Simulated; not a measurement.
# Run report: CH₄OSi₂, single-point calculation

System: CH₄OSi₂.
Method: RKS PBE0-D4/def2-TZVPP.

The geometry is a minimum found at another level. The geometry comes from this level: PBE0-D4/def2-TZVP.

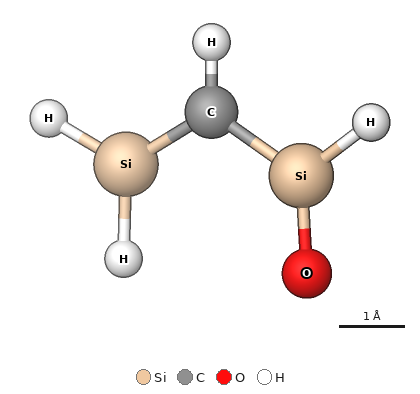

**Figure 1.** The structure as given in the input (ball-and-stick view, seen at a tilt). Bond lengths as drawn: C–H 1.09 Å, C–Si 1.71 to 1.80 Å, H–Si 1.47 to 1.49 Å and O–Si 1.52 Å.

### Input
```yaml
crystal:
  periodic: [false, false, false]
  atoms:
    - {symbol: Si, position_ang: [-0.287796, 1.238125, -0.788427]}
    - {symbol: C, position_ang: [-0.500736, -0.397834, -0.336063]}
    - {symbol: Si, position_ang: [0.544042, -1.061829, 0.970494]}
    - {symbol: O, position_ang: [1.615468, -0.269337, 1.707220]}
    - {symbol: H, position_ang: [-1.091190, 1.887016, -1.849302]}
    - {symbol: H, position_ang: [0.711108, 2.112822, -0.150497]}
    - {symbol: H, position_ang: [-1.246140, -1.019350, -0.823128]}
    - {symbol: H, position_ang: [0.255233, -2.489604, 1.269693]}
basis:
  gaussian: {orbitals: def2-TZVPP}
hamiltonian: {xc: pbe0, dispersion: d4}
output: {orbitals: {seedname: orbitals}}
```

Command:
```bash
dft run in.yaml --threads 2 --pin off --events-out ev --progress --plain --max-ram 4352MiB
```

### What the program printed
```
Functional definition: PBE0
  name "PBE0"
  cite "Adamo & Barone, J. Chem. Phys. 110, 6158 (1999) doi:10.1063/1.478522"
  cite "Perdew, Burke & Ernzerhof, Phys. Rev. Lett. 77, 3865 (1996) doi:10.1103/PhysRevLett.77.3865"
  parent pbe
  parameter a = 0.25
  parameter kappa = 0.804
  parameter beta = 0.06672455060314922
  exchange = (1 - a)*pbe_x(kappa = kappa, mu = beta*pi^2/3) + a*exact_x
  correlation = pbe_c(beta = beta)
1149 factors; their error is unknown
mean field evaluation 1: about -18881.2242 eV, gradient 8.2e1 eV
mean field evaluation 2: about -18784.4783 eV, gradient 1.9e2 eV
mean field evaluation 4: about -18893.2926 eV, gradient 2.7e1 eV
mean field evaluation 8: about -18894.8277 eV, gradient 8.9e-2 eV
mean field evaluation 16: about -18894.8643 eV, gradient 2.9e-5 eV
mean field -18894.86427328 eV, -694.3734546440 hartree, gradient 2.9e-5 eV, S^2 0.000000; 0 other end points of the search recorded, 0 dependent functions left out
reference -18894.86430560 eV, -694.3734558319 hartree; 23, 23 occupied and 179, 179 virtual orbitals, 1149 factors
Total energy: -18895.04028213 eV, -694.3799228499 hartree
```

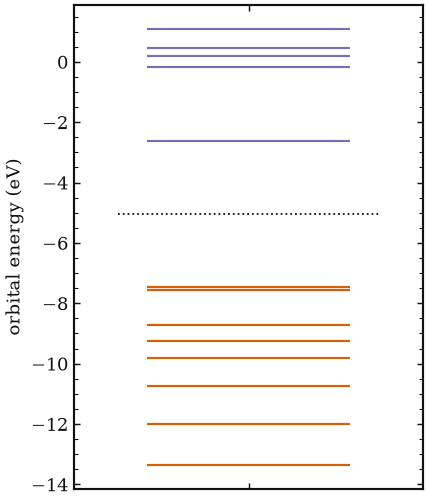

**Figure 2.** Orbital energies near the frontier; the dotted line parts filled from empty levels, and levels within 0.02 eV of each other stand side by side. Highest filled −7.47 eV, lowest empty −2.61 eV, 4.86 eV apart.

### Summary

```csv
quantity,value
outcome,converged
total energy,−18895.0403 eV
mean-field energy,−18894.8643 eV
dispersion energy,−0.1760 eV
SCF solution under orbital rotations,stable
HOMO,−7.47 eV
LUMO,−2.61 eV
hardware,"2 threads of Arm Neoverse V2, 95 GiB of memory available, shared host"
wall time,3.3 s (CPU time 6.3 s)
peak memory,0.4 GiB
```
